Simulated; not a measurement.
## V_Al in AlN (F-43m), charge 0

Wanted: the geometry of V_Al at charge 0 in AlN (F-43m), and the states that it brings. We take a cell of 54 host atoms with 1 Al taken out.

Calculated with an electronic-structure code; plane-wave PAW DFT, r2SCAN; relaxation and single points of a defect supercell.

**1. Set-up**

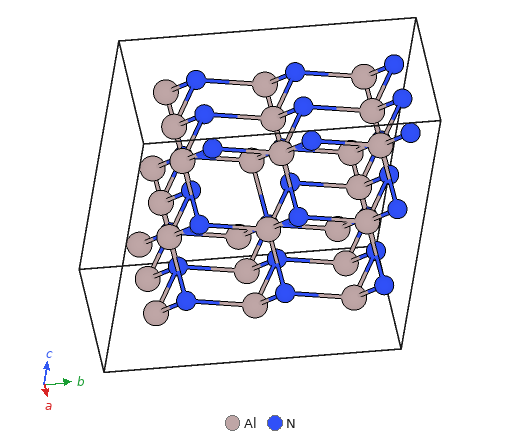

Start, viewed slightly off an axis; aluminium light grey, nitrogen blue.

The cell holds 53 atoms: 26 Al and 27 N. Cell: a = 9.269 Å, b = 9.269 Å, c = 9.269 Å, α = 60.0°, β = 60.0°, γ = 60.0°. It derives from AlN (space group F-43m). Nearest the centre at fractional (0.333, 0.667, 0.667): N34 at 1.89 Å, N30 at 1.89 Å, N18 at 1.89 Å, N35 at 1.89 Å, Al23 at 3.09 Å, Al31 at 3.09 Å, Al5 at 3.09 Å, Al13 at 3.09 Å.

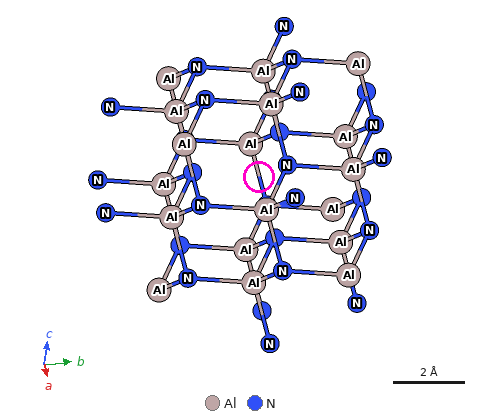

The atoms within 5 Å of the centre. A ring marks the centre wherever it is empty.

Structure file:

```xyz
53
Lattice="0.0000 6.5542 6.5542 6.5542 0.0000 6.5542 6.5542 6.5542 0.0000" Properties=species:S:1:pos:R:3 pbc="T T T"
Al    0.0000    0.0000    0.0000
N     1.0924    1.0924    1.0924
Al    2.1847    2.1847    0.0000
N     3.2771    3.2771    1.0924
Al    4.3695    4.3695    0.0000
N     5.4618    5.4618    1.0924
Al    2.1847    0.0000    2.1847
N     3.2771    1.0924    3.2771
Al    4.3695    2.1847    2.1847
N     5.4618    3.2771    3.2771
Al    6.5542    4.3695    2.1847
N     7.6466    5.4618    3.2771
Al    4.3695    0.0000    4.3695
N     5.4618    1.0924    5.4618
Al    6.5542    2.1847    4.3695
N     7.6466    3.2771    5.4618
Al    8.7389    4.3695    4.3695
N     9.8313    5.4618    5.4618
Al    0.0000    2.1847    2.1847
N     1.0924    3.2771    3.2771
Al    2.1847    4.3695    2.1847
N     3.2771    5.4618    3.2771
Al    4.3695    6.5542    2.1847
N     5.4618    7.6466    3.2771
Al    2.1847    2.1847    4.3695
N     3.2771    3.2771    5.4618
Al    4.3695    4.3695    4.3695
N     5.4618    5.4618    5.4618
Al    6.5542    6.5542    4.3695
N     7.6466    7.6466    5.4618
Al    4.3695    2.1847    6.5542
N     5.4618    3.2771    7.6466
Al    6.5542    4.3695    6.5542
N     7.6466    5.4618    7.6466
N     9.8313    7.6466    7.6466
Al    0.0000    4.3695    4.3695
N     1.0924    5.4618    5.4618
Al    2.1847    6.5542    4.3695
N     3.2771    7.6466    5.4618
Al    4.3695    8.7389    4.3695
N     5.4618    9.8313    5.4618
Al    2.1847    4.3695    6.5542
N     3.2771    5.4618    7.6466
Al    4.3695    6.5542    6.5542
N     5.4618    7.6466    7.6466
Al    6.5542    8.7389    6.5542
N     7.6466    9.8313    7.6466
Al    4.3695    4.3695    8.7389
N     5.4618    5.4618    9.8313
Al    6.5542    6.5542    8.7389
N     7.6466    7.6466    9.8313
Al    8.7389    8.7389    8.7389
N     9.8313    9.8313    9.8313
```

The host's dielectric constants go in as inputs: 4.64 for the electrons alone, 8.51 with the ions, computed on the host (DFPT, PBEsol, on the r2SCAN cell), and a cell off the functional's own equilibrium shifts the ionic part.

The cell's shortest repeat is 9.3 Å.

Spin is on, and the cell's moment is fixed at 3 μB.

**2. Relaxation, r2SCAN**

Random displacements of about 0.05 Å break the site symmetry at the start, so that the relaxation can reach a distorted minimum if there is one. Forces are taken at one point at (¼, ¼, ¼). The moment is locked at 3 μB to get this spin state; other moments, where tried, are runs of their own.

q0_M3.relax/input.yaml reads:

```yaml
crystal:
  lattice:
    - [0.0, 6.55418986, 6.55418986]
    - [6.55418986, 0.0, 6.55418986]
    - [6.55418986, 6.55418986, 0.0]
  atoms:
    - { symbol: Al, position: [0.0, 0.0, 0.0] }
    - { symbol: "N", position: [0.08333333, 0.08333333, 0.08333333] }
    - { symbol: Al, position: [0.0, 0.0, 0.33333333] }
    - { symbol: "N", position: [0.08333333, 0.08333333, 0.41666667] }
    - { symbol: Al, position: [0.0, 0.0, 0.66666667] }
    - { symbol: "N", position: [0.08333333, 0.08333333, 0.75] }
    - { symbol: Al, position: [0.0, 0.33333333, 0.0] }
    - { symbol: "N", position: [0.08333333, 0.41666667, 0.08333333] }
    - { symbol: Al, position: [0.0, 0.33333333, 0.33333333] }
    - { symbol: "N", position: [0.08333333, 0.41666667, 0.41666667] }
    - { symbol: Al, position: [0.0, 0.33333333, 0.66666667] }
    - { symbol: "N", position: [0.08333333, 0.41666667, 0.75] }
    - { symbol: Al, position: [0.0, 0.66666667, 0.0] }
    - { symbol: "N", position: [0.08333333, 0.75, 0.08333333] }
    - { symbol: Al, position: [0.0, 0.66666667, 0.33333333] }
    - { symbol: "N", position: [0.08333333, 0.75, 0.41666667] }
    - { symbol: Al, position: [0.0, 0.66666667, 0.66666667] }
    - { symbol: "N", position: [0.08333333, 0.75, 0.75] }
    - { symbol: Al, position: [0.33333333, 0.0, 0.0] }
    - { symbol: "N", position: [0.41666667, 0.08333333, 0.08333333] }
    - { symbol: Al, position: [0.33333333, 0.0, 0.33333333] }
    - { symbol: "N", position: [0.41666667, 0.08333333, 0.41666667] }
    - { symbol: Al, position: [0.33333333, 0.0, 0.66666667] }
    - { symbol: "N", position: [0.41666667, 0.08333333, 0.75] }
    - { symbol: Al, position: [0.33333333, 0.33333333, 0.0] }
    - { symbol: "N", position: [0.41666667, 0.41666667, 0.08333333] }
    - { symbol: Al, position: [0.33333333, 0.33333333, 0.33333333] }
    - { symbol: "N", position: [0.41666667, 0.41666667, 0.41666667] }
    - { symbol: Al, position: [0.33333333, 0.33333333, 0.66666667] }
    - { symbol: "N", position: [0.41666667, 0.41666667, 0.75] }
    - { symbol: Al, position: [0.33333333, 0.66666667, 0.0] }
    - { symbol: "N", position: [0.41666667, 0.75, 0.08333333] }
    - { symbol: Al, position: [0.33333333, 0.66666667, 0.33333333] }
    - { symbol: "N", position: [0.41666667, 0.75, 0.41666667] }
    - { symbol: "N", position: [0.41666667, 0.75, 0.75] }
    - { symbol: Al, position: [0.66666667, 0.0, 0.0] }
    - { symbol: "N", position: [0.75, 0.08333333, 0.08333333] }
    - { symbol: Al, position: [0.66666667, 0.0, 0.33333333] }
    - { symbol: "N", position: [0.75, 0.08333333, 0.41666667] }
    - { symbol: Al, position: [0.66666667, 0.0, 0.66666667] }
    - { symbol: "N", position: [0.75, 0.08333333, 0.75] }
    - { symbol: Al, position: [0.66666667, 0.33333333, 0.0] }
    - { symbol: "N", position: [0.75, 0.41666667, 0.08333333] }
    - { symbol: Al, position: [0.66666667, 0.33333333, 0.33333333] }
    - { symbol: "N", position: [0.75, 0.41666667, 0.41666667] }
    - { symbol: Al, position: [0.66666667, 0.33333333, 0.66666667] }
    - { symbol: "N", position: [0.75, 0.41666667, 0.75] }
    - { symbol: Al, position: [0.66666667, 0.66666667, 0.0] }
    - { symbol: "N", position: [0.75, 0.75, 0.08333333] }
    - { symbol: Al, position: [0.66666667, 0.66666667, 0.33333333] }
    - { symbol: "N", position: [0.75, 0.75, 0.41666667] }
    - { symbol: Al, position: [0.66666667, 0.66666667, 0.66666667] }
    - { symbol: "N", position: [0.75, 0.75, 0.75] }
  host:
    repeats: [3, 3, 3]
    atoms:
      - { symbol: Al, position: [0.0, 0.0, 0.0] }
      - { symbol: "N", position: [0.25, 0.25, 0.25] }
basis:
  ecutwfc: 500
  xc_grid: 2
hamiltonian:
  xc: r2scan
  pseudopotentials: { kind: paw, paw: { folder: soft_1 } }
kpoints:
  mp_grid: { grid: [1, 1, 1], shift: [0.25, 0.25, 0.25] }
magnetization:
  spin_polarized: true
  initial_magnetization: 3
  spin_locking: { lock_magnetization: hard }
scf:
  occupations: { method: fixed }
  max_iter: 100
output:
  forces: true
  charged_corrections:
    epsilon: 4.64
    static_epsilon: 8.51
    defect_position: [0.333333, 0.666667, 0.666667]
relax:
  f_tol: 0.02
  max_steps: 80
  random_displacement: { amplitude: 0.05, seed: 6631 }
checkpoint:
  write: "../q0_M3.relax.run"
  compress: false
  write_wavefunctions: true
  write_every: 100000
```

The run is started by

```console
$ dft run input.yaml --threads 4 --pin off --max-ram 7536MiB --backend cpu --events-out ev --progress --plain --runs-dir out
```

Numbers of over 12 decimals in the logs are rounded to 6 here.

The program printed:

```text
[... repeated set-up lines and file paths are left out, and long positions are rounded to six places ...]
Warning: This run holds its total moment fixed (magnetization.spin_locking.lock_magnetization: hard) and mixes its density by anderson or broyden (scf.mixing.algorithm, typed or taken by auto). [...]
Engine: dft, aarch64-unknown-linux-gnu
Pseudopotentials: kind: paw
Pseudopotential: Al, paw, valence charge 3, recommended cutoff 500 eV (meta_gga), soft_1/Al.paw
Pseudopotential: N, paw, valence charge 5, recommended cutoff 500 eV (meta_gga), soft_1/N.paw
Functional definition: r2SCAN
  parameter k0 = 0.174
  parameter k1 = 0.065
  parameter a1 = 4.9479
  exchange = r2scan_x(k0 = k0, k1 = k1, a1 = a1)
  correlation = r2scan_c
Crystal: 53 atoms, lattice volume = 563.102 Å³
Basis set: ecut = 500 eV, 14331 PW (Γ), exchange–correlation on 144×144×144 points (8 copies of the dense FFT grid, shifted against one another)
Bands: 161, of which v1, the nominal top of the filled ones, is band 107 counted from 1 (106 counted from 0)
Symmetry: 1 space group operations
k-points: 1
Non-local potential: Al, projectors of the file, l = 0: 2, l = 1: 2, l = 2: 1
Non-local potential: N, projectors of the file, l = 0: 2, l = 1: 2, l = 2: 1
PAW form: soft (Blöchl's): semilocal exchange-correlation on the pseudo side does not see the compensation charge
PAW frozen core: Al, regenerated for the run's functional (the file was generated under x = pbe(κ = 0.804, μ = 0.219515), c = pbe(β = 0.066725))
PAW frozen core: N, regenerated for the run's functional (the file was generated under x = pbe(κ = 0.804, μ = 0.219515), c = pbe(β = 0.066725))
PAW one-centre angular grid: Al, 302 points (default); XC on 160 Gauss nodes
PAW one-centre angular grid: N, 302 points (default); XC on 160 Gauss nodes
Initial density: superposition of atomic densities (chi_scale 0.1, normalization cell, long waves kept (reshape's long-wave potential 0.14 eV rms))
Starting moments: Σ|m| = 3 μB on 53 of 53 sites
Initial wavefunctions: pseudopotential atomic-orbital guess
Functional: x = r2scan, c = r2scan; τ floored in thin density (d = 2e-4 eV/Å³)
SCF iter   1: F=—  HF=-24539.308450 eV  |F-HF|=—  |Δ(HF+E_count)|=         —  Δρ=7.01e-2 (↑6.73e-2 ↓7.01e-2)  dr2=1.22e2  dr2_τ=3.58e0  dr2_m=1.47e0  M=3.000 μB ∫|m|=3.040 μB  β_m=1.20  ethr=3.10e-3  ⟨swp⟩=5.0  Hψ=1060  notcnv=0  defer=98
preconditioner: auto → Resta (q_TF=auto, 2.320 Å⁻¹)  ε∞=3.3  [insulator: Δε(μ)=1.031 eV  Ē_g=14.949 eV  n_scr=112 (ndim 8)  ℏωp=22.8 eV  f_vac=0.000  ε∞_Penn≈3.3]
spin=Collinear: Resta preconditioning applied to the charge; magnetization (m = ρ↑ − ρ↓) channel mixes plain (no charge-response kernel on spin).
SCF iter   2: F=—  HF=-24516.844123 eV  |F-HF|=—  |Δ(HF+E_count)|=    2.25e1  Δρ=3.55e-2 (↑3.55e-2 ↓3.53e-2)  dr2=3.41e1  dr2_τ=2.71e-1  dr2_m=1.16e-2  M=3.000 μB ∫|m|=3.313 μB  β_m=1.20  ethr=3.10e-3  ⟨swp⟩=3.0  Hψ=565  notcnv=0  defer=103  κ⁻¹=1.0e0(r=1)
SCF iter   3: F=—  HF=-24513.220140 eV  |F-HF|=—  |Δ(HF+E_count)|=    3.62e0  Δρ=1.80e-2 (↑1.80e-2 ↓1.77e-2)  dr2=4.60e0  dr2_τ=4.81e-2  dr2_m=1.15e-2  M=3.000 μB ∫|m|=3.419 μB  β_m=1.20  ethr=3.10e-3  ⟨swp⟩=2.5  Hψ=501  notcnv=0  defer=103  κ⁻¹=7.0e-2(r=2)
SCF iter   4: F=—  HF=-24513.754883 eV  |F-HF|=—  |Δ(HF+E_count)|=   5.35e-1  Δρ=1.17e-2 (↑1.17e-2 ↓1.17e-2)  dr2=1.58e0  dr2_τ=2.24e-2  dr2_m=2.23e-3  M=3.000 μB ∫|m|=3.408 μB  β_m=1.20  ethr=2.16e-3  ⟨swp⟩=2.5  Hψ=337  notcnv=0  defer=104  κ⁻¹=7.4e-3(r=3)
SCF iter   5: F=—  HF=-24513.909557 eV  |F-HF|=—  |Δ(HF+E_count)|=   1.55e-1  Δρ=2.31e-3 (↑2.00e-3 ↓2.31e-3)  dr2=5.50e-2  dr2_τ=1.29e-3  dr2_m=3.40e-3  M=3.000 μB ∫|m|=3.375 μB  β_m=1.20  ethr=7.40e-4  ⟨swp⟩=2.0  Hψ=369  notcnv=0  defer=102  κ⁻¹=7.5e-4(r=4)
SCF iter   6: F=—  HF=-24513.925120 eV  |F-HF|=—  |Δ(HF+E_count)|=   1.56e-2  Δρ=1.09e-3 (↑1.09e-3 ↓1.03e-3)  dr2=1.39e-2  dr2_τ=2.58e-4  dr2_m=1.78e-4  M=3.000 μB ∫|m|=3.390 μB  β_m=1.20  ethr=2.58e-5  ⟨swp⟩=2.0  Hψ=406  notcnv=0  defer=105  κ⁻¹=2.5e-4(r=5)
SCF iter   7: F=—  HF=-24513.928512 eV  |F-HF|=—  |Δ(HF+E_count)|=   3.39e-3  Δρ=6.05e-4 (↑5.60e-4 ↓6.05e-4)  dr2=3.87e-3  dr2_τ=6.32e-5  dr2_m=4.17e-5  M=3.000 μB ∫|m|=3.394 μB  β_m=1.20  ethr=6.53e-6  ⟨swp⟩=2.0  Hψ=416  notcnv=0  defer=105  κ⁻¹=2.2e-5(r=6)
SCF iter   8: F=—  HF=-24513.929421 eV  |F-HF|=—  |Δ(HF+E_count)|=   9.09e-4  Δρ=2.49e-4 (↑2.47e-4 ↓2.49e-4)  dr2=8.68e-4  dr2_τ=1.51e-5  dr2_m=6.64e-6  M=3.000 μB ∫|m|=3.389 μB  β_m=1.20  ethr=1.81e-6  ⟨swp⟩=2.5  Hψ=467  notcnv=0  defer=105  κ⁻¹=7.7e-6(r=7)
SCF iter   9: F=—  HF=-24513.929732 eV  |F-HF|=—  |Δ(HF+E_count)|=   3.10e-4  Δρ=9.42e-5 (↑8.94e-5 ↓9.42e-5)  dr2=1.59e-4  dr2_τ=1.92e-6  dr2_m=2.22e-6  M=3.000 μB ∫|m|=3.387 μB  β_m=1.20  ethr=4.07e-7  ⟨swp⟩=2.5  Hψ=408  notcnv=0  defer=105  κ⁻¹=1.8e-6(r=8)
SCF iter  10: F=—  HF=-24513.929780 eV  |F-HF|=—  |Δ(HF+E_count)|=   4.87e-5  Δρ=4.78e-5 (↑4.78e-5 ↓4.65e-5)  dr2=4.47e-5  dr2_τ=5.39e-7  dr2_m=5.30e-7  M=3.000 μB ∫|m|=3.387 μB  β_m=1.20  ethr=7.48e-8  ⟨swp⟩=2.0  Hψ=341  notcnv=0  defer=105  κ⁻¹=1.2e-6(r=8)
SCF iter  11: F=-24513.929781 eV  HF=-24513.929782 eV  |F-HF|=1.71e-6  |Δ(HF+E_count)|=   2.00e-6  Δρ=2.59e-5 (↑2.28e-5 ↓2.59e-5)  dr2=8.15e-6  dr2_τ=1.67e-7  dr2_m=1.91e-7  M=3.000 μB ∫|m|=3.386 μB  ethr=4.69e-9  ⟨swp⟩=2.0  Hψ=944  notcnv=0
SCF 1 converged in 11 iterations: F = -24513.929781 eV  dr2 = 8.15e-6
  greatest PAW one-centre occupation: 0.823 electrons in one spin orbital (limit 2), on the N atom at site 34 (counted from 0), in its partial waves of l = 0
relax step   1: F+E_penalty+E_count = -24513.92978052 eV  Δ(F+E_penalty+E_count) = +0.000e0 eV  max|allowed force component| = 2.213e0 eV/Å  Δτ_max = 0.0000 Å  (11 SCF iters, dr2 threshold 1.00e-5 eV, accepted)
[... the SCF cycles and remarks between the steps are left out from here to the last step ...]
relax step   2: F+E_penalty+E_count = -24515.78891259 eV  Δ(F+E_penalty+E_count) = -1.859e0 eV  max|allowed force component| = 1.012e0 eV/Å  Δτ_max = 0.1861 Å  (8 SCF iters, dr2 threshold 1.00e-4 eV, accepted)
relax step   3: F+E_penalty+E_count = -24516.26469110 eV  Δ(F+E_penalty+E_count) = -4.758e-1 eV  max|allowed force component| = 9.572e-2 eV/Å  Δτ_max = 0.0858 Å  (8 SCF iters, dr2 threshold 6.40e-5 eV, accepted)
relax step   4: F+E_penalty+E_count = -24516.26753088 eV  Δ(F+E_penalty+E_count) = -2.840e-3 eV  max|allowed force component| = 1.938e-2 eV/Å  Δτ_max = 0.0101 Å  (8 SCF iters, dr2 threshold 5.73e-7 eV, accepted)
iter 1 solved again at ethr=5.48e-11 eV; its pass at ethr=3.10e-3 eV (dr2=1.17e-7 eV) is discarded
SCF iter   1: F=—  HF=-24516.267531 eV  |F-HF|=—  |Δ(HF+E_count)|=         —  Δρ=3.10e-6 (↑2.41e-6 ↓3.10e-6)  dr2=1.17e-7  dr2_τ=1.45e-9  dr2_m=4.00e-9  M=3.000 μB ∫|m|=3.393 μB  β_m=1.20  ethr=5.48e-11  ⟨swp⟩=1.0  Hψ=760  notcnv=0  defer=98
SCF iter   2: F=-24516.267531 eV  HF=-24516.267531 eV  |F-HF|=1.53e-8  |Δ(HF+E_count)|=   2.15e-8  Δρ=1.94e-6 (↑1.79e-6 ↓1.94e-6)  dr2=5.55e-8  dr2_τ=5.65e-10  dr2_m=2.90e-10  M=3.000 μB ∫|m|=3.393 μB  ethr=4.69e-11  ⟨swp⟩=1.5  Hψ=742  notcnv=0
SCF 5 converged in 2 iterations: F = -24516.267531 eV  dr2 = 5.55e-8
relax step   5: F+E_penalty+E_count = -24516.26753091 eV  Δ(F+E_penalty+E_count) = -2.267e-8 eV  max|allowed force component| = 1.937e-2 eV/Å  Δτ_max = 0.0000 Å  (2 SCF iters, accepted)
NSCF: frozen V_eff on 1 k-points
the band table was solved once a step of the walk had ended and its energy, with any forces and stress, was formed, with the checks that follow a solve (1940 applications of the Hamiltonian). They found nothing against the state; [...]
iter 1 solved again at ethr=2.61e-11 eV; its pass at ethr=3.10e-3 eV (dr2=5.55e-8 eV) is discarded
SCF iter   1: F=—  HF=-24516.267531 eV  |F-HF|=—  |Δ(HF+E_count)|=         —  Δρ=1.94e-6 (↑1.79e-6 ↓1.94e-6)  dr2=5.55e-8  dr2_τ=5.65e-10  dr2_m=2.91e-10  M=3.000 μB ∫|m|=3.393 μB  β_m=1.20  ethr=2.61e-11  ⟨swp⟩=1.0  Hψ=900  notcnv=0
SCF iter   2: F=-24516.267531 eV  HF=-24516.267531 eV  |F-HF|=1.47e-8  |Δ(HF+E_count)|=   1.06e-8  Δρ=1.33e-6 (↑1.32e-6 ↓1.33e-6)  dr2=2.70e-8  dr2_τ=2.99e-10  dr2_m=1.77e-11  M=3.000 μB ∫|m|=3.393 μB  ethr=2.60e-11  ⟨swp⟩=3.0  Hψ=588  notcnv=0
SCF 6 converged in 2 iterations: F = -24516.267531 eV  dr2 = 2.70e-8
NSCF: frozen V_eff on 1 k-points
the band table was solved once a step of the walk had ended and its energy, with any forces and stress, was formed, with the checks that follow a solve (1303 applications of the Hamiltonian). They found nothing against the state; [...]
SCF converged after 2 iterations
Stability not checked: this state was not tested for a lower state beside it, because the mixer in use, unlike msr1, does not test its closes by its own steps (another_mixer; see scf.mixing.algorithm and scf.lower_state_search)
Magnetization: 3.0000 μB (108.0000 up, 105.0000 down)
Absolute magnetization: 3.3982 μB (∫|ρ↑−ρ↓|, with the PAW one-centre terms)
Spin contamination: 0.0349 ħ² per cell (⟨S²⟩ above its minimum at these occupations)
Per-site moments (μB) at R_I (Å): [(1.7890971792441944e-5, 0.779956), (-0.000476356, 0.780147), (1.5045013738009834e-5, 0.780182), [... 50 left out ...]
Free energy (F): -24516.267531 eV
Harris-Foulkes:  -24516.267531 eV  (|F-HF|=1.47e-8)
Internal energy: -24516.267531 eV  (E = F + TS)
E sigma→0 (E₀):  -24516.267531 eV
Fermi energy:    6.458186 (↑ 6.372622, ↓ 6.458186) eV
--- Per-component energies (eV) ---
  E_band       = 232.346125
  E_kinetic    = 4231.523205
  E_local      = -5878.895382  (includes V_loc(G=0)·N_el)
  E_nonlocal   = 1171.945255
  E_hartree    = 2171.797579
  E_xc         = -2558.573880
  E_vxc        = -3141.589259  (∫ρ·V_xc dr)
  E_paw        = -15860.609944  (= ΣΔE_a)
  E_vpaw       = -662.192355  (= ΣTr[D̂ρ^β])
  E_aug_tail   = -0.000222  (compensation charges beyond the density's cutoff)
  E_vtau       = 167.959980  (kinetic-family band-sum trace: ∫τ·v_τ [+ j·A + Jᵃ·Aᵃ] dr)
  E_ewald      = -7791.093082
  E_core_change = -2.361060  (= ΣΔE_core)
  E_smearing   = -0.000000  (= −TS)
  E_closure    = 0.000000  (closes the sum)
  Σ components = -24516.267531   (vs F -24516.267531, Δ=0.00e0)
--- Forces (eV/Å), atoms counted from 1 ---
  atom   1  Al     0.00230599    -0.00241752    -0.00127367
  atom   2  N     -0.00133959     0.00292782     0.00156292
  [... 2 atoms left out ...]
  atom   5  Al    -0.01193442    -0.00099364     0.00159943
  [... 7 atoms left out ...]
  atom  13  Al    -0.00090305     0.00269874    -0.00425901
  [... 4 atoms left out ...]
  atom  18  N      0.00180418     0.00385728     0.00026156
  [... 4 atoms left out ...]
  atom  23  Al     0.00342751    -0.01331859     0.01170625
  [... 1 atom left out ...]
  atom  25  Al    -0.00212252    -0.00242311     0.00343134
  [... 4 atoms left out ...]
  atom  30  N      0.01150937     0.00512249    -0.00350034
  atom  31  Al     0.00839590     0.00582787    -0.00269915
  [... 2 atoms left out ...]
  atom  34  N      0.00467106     0.00581347    -0.00198153
  atom  35  N      0.00406788     0.00534965    -0.00673208
  [... 16 atoms left out ...]
  atom  52  Al    -0.00645445    -0.00829670     0.00264133
  [... 1 atom left out ...]
  max |Σ_I F_I| component: 1.72e-2 eV/Å
--- Band table (eV) ---
  k-point 0 ↑: bands = ["-9.3207", "-8.6055", "-8.2088", "-8.2086", [... 153 left out ...] "17.7353", "17.7923", "18.2435", "18.5843"]
  k-point 0 ↓: bands = ["-9.2203", "-8.4902", "-8.1073", "-8.1071", [... 153 left out ...] "17.8397", "17.8948", "18.2939", "18.5905"]
--- Relaxed structure (5 steps of the walk, 5 accepted, 0 SCFs on fresh bases) ---
  F+E_penalty+E_count = -24516.26753091 eV   max|allowed force component| = 1.937e-2 eV/Å
  atoms:
    - { symbol: Al, position: [0.000975, -0.000833, -5.667567046072193e-5] }
    - { symbol: N, position: [0.084357, 0.082826, 0.083591] }
    [... 2 atoms left out ...]
    - { symbol: Al, position: [0.001784, 0.002090, 0.664854] }
    [... 7 atoms left out ...]
    - { symbol: Al, position: [0.001919, 0.664123, 0.002642] }
    [... 4 atoms left out ...]
    - { symbol: N, position: [0.056140, 0.759070, 0.759644] }
    [... 4 atoms left out ...]
    - { symbol: Al, position: [0.332263, 0.003259, 0.664687] }
    [... 1 atom left out ...]
    - { symbol: Al, position: [0.332364, 0.333519, 0.002734] }
    [... 4 atoms left out ...]
    - { symbol: N, position: [0.427364, 0.387699, 0.759673] }
    - { symbol: Al, position: [0.332302, 0.663842, 0.004061] }
    [... 2 atoms left out ...]
    - { symbol: N, position: [0.427468, 0.759001, 0.388221] }
    - { symbol: N, position: [0.428644, 0.760002, 0.760726] }
    [... 16 atoms left out ...]
    - { symbol: Al, position: [0.671986, 0.663769, 0.664670] }
    [... 1 atom left out ...]
```

Elapsed: 82 s, on 4 threads of Arm Neoverse V2, shared host; peak memory 1.8 GiB; 5.4 min of CPU time.

(Continued in part 2 of 3.)

[Logs are printed without paths, hosts, clocks, repeated set-up lines and the standing remarks that a program may print on its own settings, such as how far it seeks lower states.]

[Hosts, paths, dates, database ids (printed as entryN), source tags and the programs' standing remarks are cut or masked in the printed files.]

[A defect's name tells the site on which it was built; relaxed atoms can leave that site.]

[For some hosts the program warned that the k-mesh of the response run may be too coarse for force constants and the static dielectric constant; such warnings are not shown here.]
